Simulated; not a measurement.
# Run report: Lu3Al (charge +0.25), single-point calculation

System: Lu3Al (Pm-3m, 4 atoms in the cell, total charge +0.25).
Method: DFT r2SCAN, scalar-relativistic, plane waves, PAW, no spin polarisation.

The structure derives from a Materials Project entry. Figures and captions count atoms from 1; the log counts them from 0 in places.

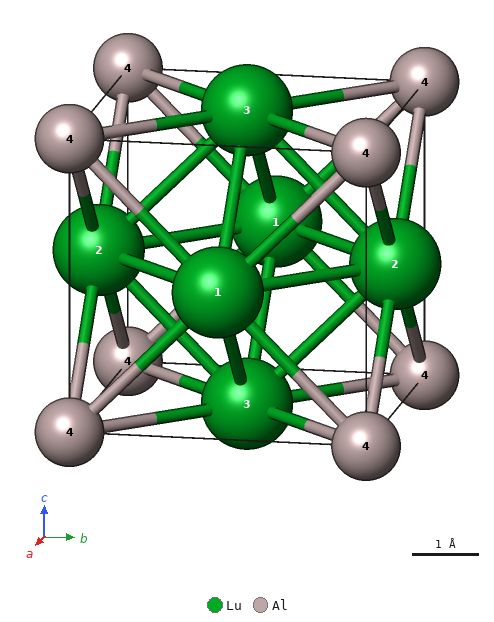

**Figure 1.** The structure (ball-and-stick view of the cell of the calculation, seen slightly off an axis; atoms are numbered from 1 in the order of the input). Near neighbours in the crystal (not all of them lie inside the picture): Lu has 4 Al at 3.27 Å and 8 Lu at 3.27 Å; Al has 12 Lu at 3.27 Å.

**The input**
```yaml
crystal:
  lattice:
    - [4.62654991, 0.0, 0.0]
    - [0.0, 4.62654991, 0.0]
    - [0.0, 0.0, 4.62654991]
  atoms:
    - { symbol: Lu, position: [0.0, 0.5, 0.5] }
    - { symbol: Lu, position: [0.5, 0.0, 0.5] }
    - { symbol: Lu, position: [0.5, 0.5, 0.0] }
    - { symbol: Al, position: [0.0, 0.0, 0.0] }
total_charge: 0.25
basis:
  ecutwfc: 500
  fft_grid_basis: typed
kpoints:
  mp_grid: { grid: [8, 8, 8] }
hamiltonian:
  xc: r2scan
  pseudopotentials: { kind: paw }
scf:
  occupations: { method: gaussian, width: 0.05 }
output:
  forces: true
  stress: true
  eigenvalues: true
  bader: true
  write_density: true
  volumetric_format: npy
```

Hardware: 1 thread of Arm Neoverse N1, 98 GiB of memory available, shared host.

Launched with:
```bash
dft run input.yaml --threads 1 --pin off --max-ram 2560MiB --backend cpu --events-out ev --progress --plain --runs-dir out
```

**Log**
```
Engine: dft, aarch64-unknown-linux-gnu
Pseudopotentials: kind: paw
Pseudopotential: Lu, paw, valence charge 25, recommended cutoff 500 eV (meta_gga), Lu.paw
Pseudopotential: Al, paw, valence charge 3, recommended cutoff 500 eV (meta_gga), Al.paw
Functional definition: r2SCAN
  parameter k0 = 0.174
  parameter k1 = 0.065
  parameter a1 = 4.9479
  exchange = r2scan_x(k0 = k0, k1 = k1, a1 = a1)
  correlation = r2scan_c
Crystal: 4 atoms, lattice volume = 99.031 Å³
Basis set: ecut = 500 eV, 2517 PW (Γ), exchange–correlation on 144×144×144 points (64 copies of the dense FFT grid, shifted against one another)
Bands: 47, of which v1, the nominal top of the filled ones, is band 39 counted from 1 (38 counted from 0)
Symmetry: 48 space group operations
Space group: Pm-3m (ITA 221), of the structure as read, at distance tolerance 4.6e-5 Å
k-points: 35 of 512
Non-local potential: Lu, projectors of the file, l = 0: 3, l = 1: 2, l = 2: 2, l = 3: 3
Non-local potential: Al, projectors of the file, l = 0: 2, l = 1: 2, l = 2: 1
PAW form: soft (Blöchl's): semilocal exchange-correlation on the pseudo side does not see the compensation charge
PAW frozen core: Lu, regenerated for the run's functional (the file was generated under x = pbe(κ = 0.804, μ = 0.2195149727645171), c = pbe(β = 0.06672455060314922))
PAW frozen core: Al, regenerated for the run's functional (the file was generated under x = pbe(κ = 0.804, μ = 0.2195149727645171), c = pbe(β = 0.06672455060314922))
PAW one-centre angular grid: Lu, 974 points (default); XC on 160 Gauss nodes
PAW one-centre angular grid: Al, 302 points (default); XC on 160 Gauss nodes
Initial density: superposition of atomic densities (neutral atoms scaled as one to the charged cell's electrons: chi_scale 0, normalization atom), corrected by the library's trained network
Initial wavefunctions: pseudopotential atomic-orbital guess
Functional: x = r2scan, c = r2scan; τ floored in thin density (d = 2e-4 eV/Å³)
SCF iter   1: F=—  HF=-44775.968233 eV  |F-HF|=—  |Δ(HF+E_count)|=         —  Δρ=2.69e-2  dr2=6.35e-1  dr2_τ=8.31e-2  ethr=1.77e-3  ⟨swp⟩=6.1  Hψ=5844  notcnv=0  defer=2
preconditioner: auto → Kerker (q_TF=auto, 2.620 Å⁻¹)  [metal: Δε(μ)=0.038 eV  Ē_g=13.455 eV  σ=0.050 eV  W_gap=0.41  n_scr=26 (ndim 8)  ℏωp=31.6 eV  f_vac=0.000  D(μ)=4.80/eV (n_scr^D=32)]
SCF iter   2: F=—  HF=-44775.817146 eV  |F-HF|=—  |Δ(HF+E_count)|=   1.51e-1  Δρ=5.69e-3  dr2=2.98e-2  dr2_τ=2.13e-2  ethr=8.17e-4  ⟨swp⟩=2.9  Hψ=3643  notcnv=0  defer=94
SCF iter   3: F=—  HF=-44775.734745 eV  |F-HF|=—  |Δ(HF+E_count)|=   8.24e-2  Δρ=7.69e-3  dr2=6.40e-2  dr2_τ=8.91e-4  ethr=3.83e-5  ⟨swp⟩=2.0  Hψ=3475  notcnv=0  defer=95
SCF iter   4: F=—  HF=-44775.717674 eV  |F-HF|=—  |Δ(HF+E_count)|=   1.71e-2  Δρ=1.83e-3  dr2=3.57e-3  dr2_τ=1.65e-4  ethr=3.83e-5  ⟨swp⟩=2.9  Hψ=3173  notcnv=0  defer=95
SCF iter   5: F=—  HF=-44775.721120 eV  |F-HF|=—  |Δ(HF+E_count)|=   3.45e-3  Δρ=7.53e-4  dr2=7.20e-4  dr2_τ=9.57e-6  ethr=4.59e-6  ⟨swp⟩=2.0  Hψ=3296  notcnv=0  defer=94
SCF iter   6: F=—  HF=-44775.720992 eV  |F-HF|=—  |Δ(HF+E_count)|=   1.28e-4  Δρ=2.44e-4  dr2=1.30e-4  dr2_τ=1.82e-6  ethr=9.25e-7  ⟨swp⟩=2.0  Hψ=2908  notcnv=0  defer=94
SCF iter   7: F=—  HF=-44775.720992 eV  |F-HF|=—  |Δ(HF+E_count)|=   7.17e-7  Δρ=4.28e-5  dr2=2.84e-6  dr2_τ=2.51e-8  ethr=1.67e-7  ⟨swp⟩=2.0  Hψ=2498  notcnv=0  defer=94
SCF iter   8: F=—  HF=-44775.720993 eV  |F-HF|=—  |Δ(HF+E_count)|=   1.07e-6  Δρ=9.37e-6  dr2=1.05e-7  dr2_τ=1.25e-9  ethr=3.66e-9  ⟨swp⟩=2.0  Hψ=2682  notcnv=0  defer=94
SCF iter   9: F=-44775.720993 eV  HF=-44775.720993 eV  |F-HF|=1.80e-9  |Δ(HF+E_count)|=   1.11e-8  Δρ=2.29e-6  dr2=8.38e-9  dr2_τ=9.93e-11  ethr=1.29e-10  ⟨swp⟩=10.3  Hψ=7197  notcnv=0
SCF 1 converged in 9 iterations: F = -44775.720993 eV  dr2 = 8.38e-9
  greatest PAW one-centre occupation: 0.996 electrons in one spin orbital (limit 2), on the Lu atom at site 2 (counted from 0), in its partial waves of l = 0
```

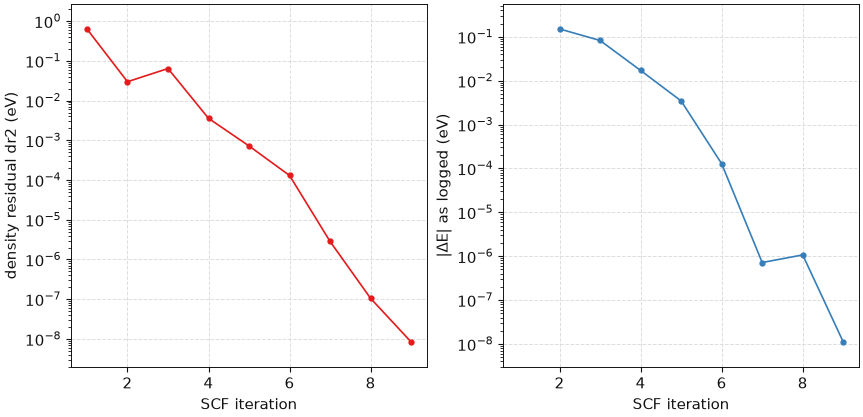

**Figure 2.** Convergence of the self-consistent field: density residual dr2 and size of the energy change against the SCF iteration. The residual comes down, with one marked jump up, by a factor of about 2, at step 3.

```
SCF converged after 9 iterations
Free energy (F): -44775.720993 eV
Harris-Foulkes:  -44775.720993 eV  (|F-HF|=1.80e-9)
Internal energy: -44775.716210 eV  (E = F + TS)
E sigma→0 (E₀):  -44775.718601 eV
Entropy (-TS):   -0.004783 eV (-1.196 meV/atom)
Fermi energy:    13.404853 eV
--- Per-component energies (eV) ---
  E_band       = -46.159449
  E_kinetic    = 1277.500397
  E_local      = -21422.033645  (includes V_loc(G=0)·N_el)
  E_nonlocal   = 1718.708769
  E_hartree    = 9074.939792
  E_xc         = -676.974833
  E_vxc        = -902.892008  (∫ρ·V_xc dr)
  E_paw        = -22623.851119  (= ΣΔE_a)
  E_vpaw       = 1083.991591  (= ΣTr[D̂ρ^β])
  E_aug_tail   = 0.000035  (compensation charges beyond the density's cutoff)
  E_vtau       = 48.687402  (kinetic-family band-sum trace: ∫τ·v_τ [+ j·A + Jᵃ·Aᵃ] dr)
  E_ewald      = -12125.978068
  E_core_change = 1.972461  (= ΣΔE_core)
  E_smearing   = -0.004783  (= −TS)
  E_closure    = -0.000000  (closes the sum)
  E_deformation_potential = 5.101038  (in the stress; not in F)
  Σ components = -44775.720993   (vs F -44775.720993, Δ=0.00e0)
--- Forces (eV/Å), atoms counted from 1 ---
  atom   1  Lu     0.00000000     0.00000000    -0.00000000
  atom   2  Lu    -0.00000000    -0.00000000    -0.00000000
  atom   3  Lu     0.00000000    -0.00000000     0.00000000
  atom   4  Al    -0.00000000     0.00000000     0.00000000
  max |Σ_I F_I| component: 8.94e-29 eV/Å
--- Stress (GPa, compression-positive) ---
        1.968881       0.000000       0.000000
        0.000000       1.968881       0.000000
        0.000000       0.000000       1.968881
  P = ⅓ Tr σ = 1.9689 GPa (19.689 kbar)
--- Band table (eV; the first three rows and the last of 35) ---
  k-point 0: bands = ["-44.4661", "-44.4020", "-44.4020", "-14.7881", "-14.7881", "-14.7881", "-14.4095", "-14.4095", "-14.4095", "-14.2378", "-14.2378", "-14.2378", "5.8635", "8.3126", "8.3504", "8.3504", "8.3504", "8.3551", "8.3551", "8.3551", "8.3792", "8.3792", "8.3792", "8.3907", "8.3907", "8.3907", "8.4185", "8.4185", "8.4185", "8.4312", "8.4312", "8.4528", "8.4528", "8.4528", "10.0539", "12.1141", "12.1141", "12.9996", "12.9996", "12.9996", "14.0609", "14.0609", "14.0609", "17.2476", "17.2476", "17.2476", "18.6782"]
  k-point 1: bands = ["-44.4639", "-44.4042", "-44.4020", "-14.7763", "-14.7763", "-14.7700", "-14.4136", "-14.4136", "-14.4112", "-14.2619", "-14.2462", "-14.2462", "6.0134", "8.3155", "8.3482", "8.3523", "8.3523", "8.3559", "8.3559", "8.3566", "8.3771", "8.3816", "8.3816", "8.3857", "8.3909", "8.3909", "8.4160", "8.4160", "8.4166", "8.4258", "8.4311", "8.4492", "8.4504", "8.4504", "10.1281", "11.7530", "12.2862", "12.9181", "12.9181", "13.0779", "14.1344", "14.1344", "14.2707", "17.0345", "17.4078", "17.4078", "18.5934"]
  k-point 2: bands = ["-44.4579", "-44.4101", "-44.4019", "-14.7446", "-14.7446", "-14.7173", "-14.4274", "-14.4274", "-14.4154", "-14.3289", "-14.2661", "-14.2661", "6.4473", "8.3237", "8.3422", "8.3554", "8.3554", "8.3600", "8.3600", "8.3612", "8.3718", "8.3777", "8.3866", "8.3866", "8.3925", "8.3925", "8.4093", "8.4093", "8.4114", "8.4114", "8.4311", "8.4408", "8.4438", "8.4438", "10.0325", "11.2910", "12.7376", "12.7376", "12.7708", "13.2946", "14.3421", "14.3421", "14.7614", "16.5243", "17.4369", "17.6177", "17.6177"]
  k-point 34: bands = ["-44.4230", "-44.4230", "-44.4230", "-15.0165", "-14.7106", "-14.7106", "-14.7106", "-14.2785", "-14.2785", "-14.2270", "-14.2270", "-14.2270", "8.2836", "8.2980", "8.3131", "8.3131", "8.3131", "8.3379", "8.3379", "8.3649", "8.3649", "8.3649", "8.4196", "8.4196", "8.4196", "8.4273", "8.4273", "8.4358", "8.4358", "8.4358", "8.4395", "8.4395", "8.4395", "8.4623", "11.1957", "11.1957", "11.1957", "12.3444", "12.3444", "12.3444", "14.0226", "15.8363", "15.8363", "15.8363", "16.7328", "16.7328", "16.7328"]
--- Bader charges: 4 sites ---
  site symbol  charge [e]  shift [e]
     0     Lu      0.7237     0.0000
     1     Lu      0.7237     0.0000
     2     Lu      0.7237     0.0000
     3     Al     -1.9212     0.0000
  estimated error of the sums over rays = 3.1e-4 e
```

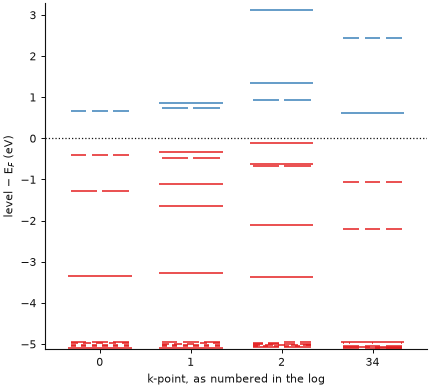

**Figure 3.** Kohn–Sham levels near the Fermi level (dotted) at the few k-points that the log prints; levels within 0.02 eV of each other stand side by side. The system is metallic on the full mesh.

**Summary**

- outcome: converged
- space group (tolerance 0.01 Å): Pm-3m (221)
- electrons treated: 77.750
- free energy: −44775.7210 eV
- Fermi energy: 13.405 eV
- gap on the k-point mesh: none (metallic)
- pressure: 1.97 GPa
- largest force (length of the vector): under 0.001 eV/Å
- wall time: 71 s
- peak memory: 0.62 GiB
